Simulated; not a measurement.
## Density-of-states calculation, with input and output: CoSi2

The run: density-of-states calculation of CoSi2 (Fm-3m, 3 atoms in the cell). Method and program: DFT PBE, scalar-relativistic, plane waves, PAW, no spin polarisation.

The structure derives from an entry of the Crystallography Open Database. It belongs to a series of runs on one base structure; here: no spin, no U: the state that is screened. Figures and captions count atoms from 1; the log counts them from 0 in places.

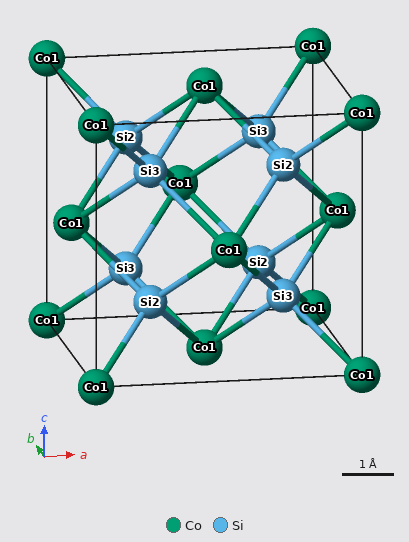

*The structure (ball-and-stick view of the cell 4 times as large as that of the calculation, set on its symmetry axes, seen slightly off an axis; atoms are numbered from 1 in the order of the input).*

Near neighbours in the crystal (not all of them lie inside the picture): Co has 8 Si at 2.32 Å; Si has 4 Co at 2.32 Å.

**Key numbers**

| quantity | value |
| --- | --- |
| outcome | converged |
| space group (tolerance 0.01 Å) | Fm-3m (225) |
| electrons treated | 25 |
| free energy | −6399.1872 eV |
| Fermi energy | 12.573 eV |
| gap on the k-point mesh | none (metallic) |
| pressure | −0.83 GPa |
| largest force (length of the vector) | under 0.001 eV/Å |
| hardware | 4 threads of Intel Xeon (Sapphire Rapids), 16 GiB of memory available, shared host |
| peak memory | 0.42 GiB |

**Remarks**

The run has no spin polarisation, so a magnetic state may lie lower. The k-point mesh is coarse for a cell of this size, so the results may not be converged.

**Input**
```yaml
crystal:
  lattice:
    - [0.0, 2.6824999877, 2.6824999877]
    - [2.6824999877, 0.0, 2.6824999877]
    - [2.6824999877, 2.6824999877, 0.0]
  atoms:
    - { symbol: Co, position: [0.0, 0.0, 0.0] }
    - { symbol: Si, position: [0.25, 0.25, 0.25] }
    - { symbol: Si, position: [0.75, 0.75, 0.75] }
basis:
  ecutwfc: 420
  ecutrho_ratio: 4
kpoints:
  mp_grid: { grid: [4, 4, 4] }
hamiltonian:
  xc: pbe
scf:
  occupations: { method: gaussian, width: 0.05 }
  n_extra_bands: 18
output:
  forces: true
  stress: true
  eigenvalues: true
  populations: true
  dos: { projected: true, de: 0.02 }
  write_density: true
  write_potential: true
  elf: true
  volumetric_format: npy
```

Launch command:
```bash
dft run input.yaml --threads 4 --pin off --max-ram 6144MiB --backend cpu --events-out ev --progress --plain --runs-dir out
```

**What the program printed**
```
scf.n_extra_bands = 18 over 13 filled bands (N_el = 25.0): the run solves 31 bands
Engine: dft, x86_64-unknown-linux-gnu
Pseudopotentials: kind: paw
Pseudopotential: Co, paw, valence charge 17, recommended cutoff 420 eV (normal), Co.paw
Pseudopotential: Si, paw, valence charge 4, recommended cutoff 420 eV (normal), Si.paw
Functional definition: PBE
  parameter kappa = 0.804
  parameter beta = 0.06672455060314922
  exchange = pbe_x(kappa = kappa, mu = beta*pi^2/3)
  correlation = pbe_c(beta = beta)
Crystal: 3 atoms, lattice volume = 38.606 Å³
Basis set: ecut = 420 eV, 749 PW (Γ), exchange–correlation on 54×54×54 points (8 copies of the dense FFT grid, shifted against one another)
Bands: 31, of which v1, the nominal top of the filled ones, is band 13 counted from 1 (12 counted from 0)
Symmetry: 48 space group operations
Space group: Fm-3m (ITA 225), of the structure as read, at distance tolerance 3.4e-5 Å
k-points: 8 of 64
Non-local potential: Co, projectors of the file, l = 0: 3, l = 1: 2, l = 2: 3, l = 3: 1
Non-local potential: Si, projectors of the file, l = 0: 2, l = 1: 2, l = 2: 2
PAW form: soft (Blöchl's): semilocal exchange-correlation on the pseudo side does not see the compensation charge
PAW one-centre angular grid: Co, 590 points (default); XC on 64 Gauss nodes
PAW one-centre angular grid: Si, 110 points (default); XC on 64 Gauss nodes
Initial density: superposition of atomic densities (neutral atoms: chi_scale 0, normalization atom), corrected by the library's trained network
Initial wavefunctions: pseudopotential atomic-orbital guess
Functional: x = pbe(κ = 0.804, μ = 0.2195149727645171), c = pbe(β = 0.06672455060314922)
SCF iter   1: F=—  HF=-6399.189697 eV  |F-HF|=—  |Δ(HF+E_count)|=         —  Δρ=8.96e-3  dr2=2.73e-2  ethr=1.77e-3  ⟨swp⟩=5.4  Hψ=1139  notcnv=0  defer=40
preconditioner: auto → none  [insulator: Δε(μ)=0.536 eV  Ē_g=17.484 eV  σ=0.050 eV  W_gap=0.86  n_scr=14 (ndim 8)  ℏωp=24.6 eV  f_vac=0.002  D(μ)=1.52/eV (n_scr^D=14)  ε∞_Penn≈3.0]
SCF iter   2: F=—  HF=-6399.187535 eV  |F-HF|=—  |Δ(HF+E_count)|=   2.16e-3  Δρ=3.97e-3  dr2=5.68e-3  ethr=1.09e-4  ⟨swp⟩=1.0  Hψ=312  notcnv=0  defer=72
SCF iter   3: F=—  HF=-6399.187170 eV  |F-HF|=—  |Δ(HF+E_count)|=   3.65e-4  Δρ=3.18e-4  dr2=2.04e-5  ethr=2.27e-5  ⟨swp⟩=1.1  Hψ=153  notcnv=0  defer=72
SCF iter   4: F=—  HF=-6399.187160 eV  |F-HF|=—  |Δ(HF+E_count)|=   1.05e-5  Δρ=6.91e-5  dr2=1.46e-6  ethr=8.17e-8  ⟨swp⟩=2.0  Hψ=216  notcnv=0  defer=72
iter 5 did not close the SCF: its close was put off for the readings that it lacked (scf_convergence_deferred on its scf_iter line)
SCF iter   5: F=-6399.187160 eV  HF=-6399.187160 eV  |F-HF|=6.91e-9  |Δ(HF+E_count)|=   1.78e-8  Δρ=9.47e-6  dr2=2.42e-8  ethr=5.85e-9  ⟨swp⟩=1.2  Hψ=162  notcnv=0  defer=72
SCF iter   6: F=-6399.187160 eV  HF=-6399.187160 eV  |F-HF|=3.29e-9  |Δ(HF+E_count)|=   7.39e-9  Δρ=4.19e-6  dr2=4.45e-9  ethr=9.66e-11  ⟨swp⟩=11.0  Hψ=1553  notcnv=0
SCF 1 converged in 6 iterations: F = -6399.187160 eV  dr2 = 4.45e-9
  greatest PAW one-centre occupation: 1.000 electrons in one spin orbital (limit 2), on the Co atom at site 0 (counted from 0), in its partial waves of l = 0
```

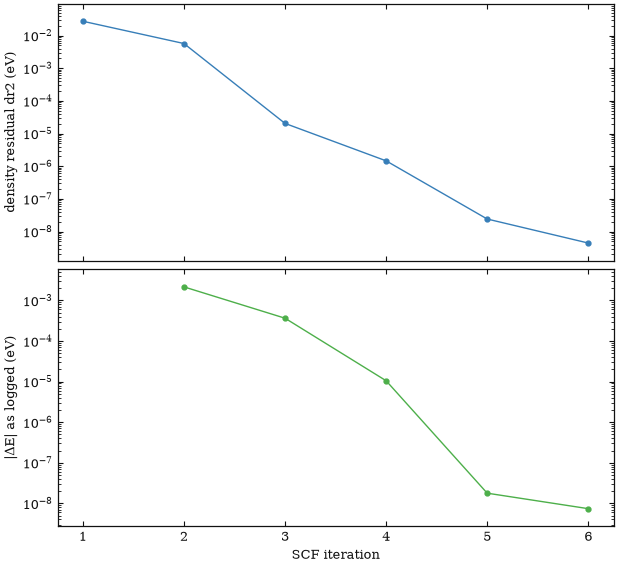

*Convergence of the self-consistent field: density residual dr2 and size of the energy change against the SCF iteration.*

The residual falls at every step.

```
SCF converged after 6 iterations
Free energy (F): -6399.187160 eV
Harris-Foulkes:  -6399.187160 eV  (|F-HF|=3.29e-9)
Internal energy: -6399.185347 eV  (E = F + TS)
E sigma→0 (E₀):  -6399.186253 eV
Entropy (-TS):   -0.001812 eV (-0.604 meV/atom)
Fermi energy:    12.573176 eV
--- Per-component energies (eV) ---
  E_band       = -286.261187
  E_kinetic    = 547.154280
  E_local      = -4101.173220  (includes V_loc(G=0)·N_el)
  E_nonlocal   = 500.783584
  E_hartree    = 1783.820851
  E_xc         = -273.978605
  E_vxc        = -305.097535  (∫ρ·V_xc dr)
  E_paw        = -2541.195308  (= ΣΔE_a)
  E_vpaw       = -495.575707  (= ΣTr[D̂ρ^β])
  E_aug_tail   = 0.000167  (compensation charges beyond the density's cutoff)
  E_ewald      = -2314.597095
  E_smearing   = -0.001812  (= −TS)
  E_closure    = 0.000000  (closes the sum)
  Σ components = -6399.187160   (vs F -6399.187160, Δ=0.00e0)
--- Forces (eV/Å), atoms counted from 1 ---
  atom   1  Co    -0.00000000     0.00000000    -0.00000000
  atom   2  Si    -0.00000000    -0.00000000    -0.00000000
  atom   3  Si     0.00000000    -0.00000000    -0.00000000
  max |Σ_I F_I| component: 5.55e-17 eV/Å
--- Stress (GPa, compression-positive) ---
       -0.825917      -0.000000       0.000000
        0.000000      -0.825917       0.000000
        0.000000      -0.000000      -0.825917
  P = ⅓ Tr σ = -0.8259 GPa (-8.259 kbar)
--- Band table (eV; the first three rows and the last of 8) ---
  k-point 0: bands = ["-81.9725", "-45.2851", "-45.2851", "-45.2851", "-0.2980", "8.7314", "8.7314", "8.7314", "10.8930", "10.8930", "13.5092", "16.2062", "16.2062", "16.2062", "16.2237", "16.2237", "16.2237", "18.4414", "18.4414", "18.4414", "20.9829", "20.9829", "23.3072", "27.6102", "34.7257", "34.7257", "34.7257", "40.2275", "40.2275", "40.2275", "40.6641"]
  k-point 1: bands = ["-81.9725", "-45.2863", "-45.2853", "-45.2853", "0.6366", "6.7848", "9.0110", "9.0110", "10.7517", "10.7517", "11.9375", "13.9846", "13.9846", "15.0279", "16.6997", "16.6997", "17.3778", "19.4430", "19.4430", "20.2658", "24.6182", "24.6182", "26.9600", "29.8039", "30.4498", "30.4498", "31.5114", "37.3626", "37.3626", "39.0164", "39.0164"]
  k-point 2: bands = ["-81.9725", "-45.2874", "-45.2855", "-45.2855", "3.0053", "3.5674", "9.2257", "9.2257", "10.6236", "11.1739", "11.1739", "12.3177", "12.3177", "15.4770", "16.2064", "16.2064", "17.1043", "23.1073", "23.1073", "23.8507", "25.1822", "25.1822", "25.2723", "30.5352", "30.5352", "31.2690", "31.2690", "34.2790", "35.9280", "36.6749", "38.4431"]
  k-point 7: bands = ["-81.9725", "-45.2867", "-45.2867", "-45.2860", "4.6979", "4.6979", "6.7103", "6.8836", "10.5077", "10.5077", "10.8514", "11.3438", "12.1133", "16.4113", "16.4113", "18.6251", "19.3908", "22.2310", "23.5418", "25.5440", "25.5440", "26.5902", "26.5902", "29.6226", "30.7697", "31.1542", "32.2634", "33.0424", "33.0424", "36.1795", "36.1795"]
--- Löwdin populations: 3 sites ---
  site symbol       q [e]
     0     Co     16.7160
     1     Si      3.9665
     2     Si      3.9665
  spilling = 0.014041 (of n_electrons = 25.000000)
```

**File populations.tsv**
```
# site	symbol	l	j	q
# orbitals = lowdin
# n_electrons = 25.000000
# spilling = 0.014041
0	Co	0_3S	-	1.962453
0	Co	0_4S	-	0.587455
0	Co	1_3P	-	5.992652
0	Co	2_3D	-	8.173446
1	Si	0_3S	-	1.231269
1	Si	1_3P	-	2.735211
2	Si	0_3S	-	1.231269
2	Si	1_3P	-	2.735211
```

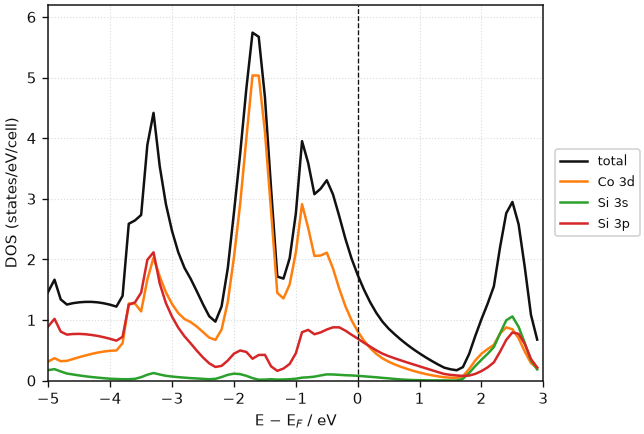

*Density of states (projected on Löwdin-orthogonalised atomic shells), with energies from the Fermi level.*

There are states at the Fermi level: a metal at this level of theory.

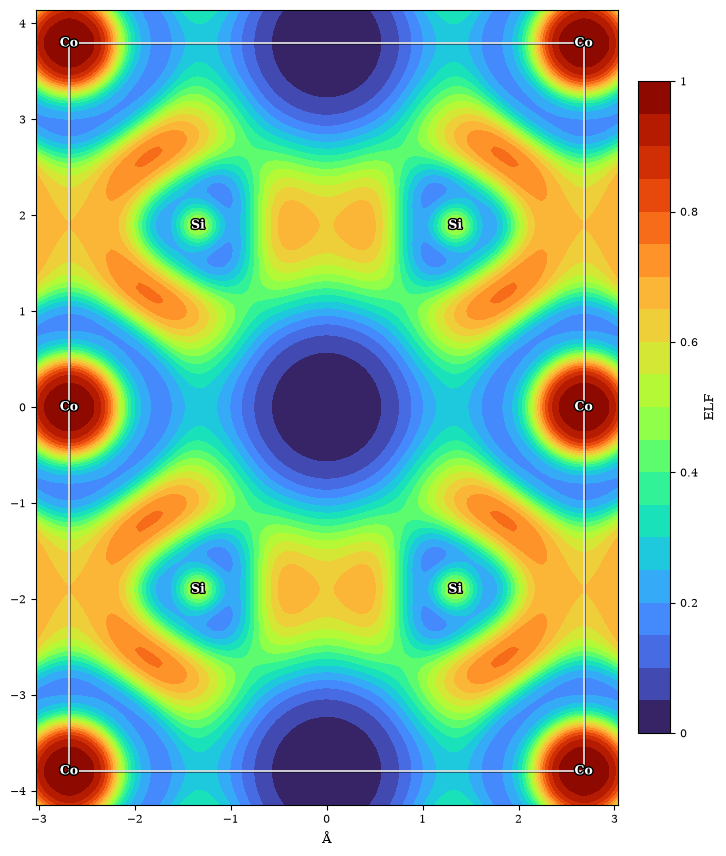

*Electron localisation function on the (110) plane of the conventional cell.*

Co–Si (2.32 Å): the ELF is about 0.50 at the midpoint. The strong features right at Co lie inside the PAW spheres (semicore, d or f shells) and say nothing about bonding. Core electrons are frozen (PAW), so the fields are smoothed inside the atomic spheres.

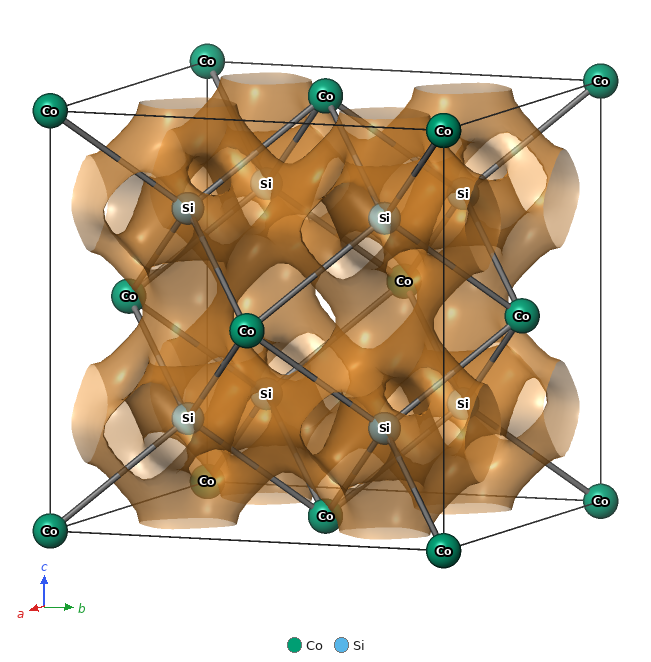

*Isosurface of the ELF at 0.5 (orange), seen slightly off an axis. Core shells and regions of very low density are left out. Sticks mark near contacts. The outline is the cell set on symmetry axes.*

Along the contacts the grid gives the following. Co–Si (2.32 Å): the ELF is about 0.50 at the midpoint.

Run time: the PBE single point behind this (3 atoms in its input) took 0.41 s (wall time) on 4 threads of Intel Xeon Platinum 8488C (Sapphire Rapids). The machine was shared with other jobs. The program was a development build.
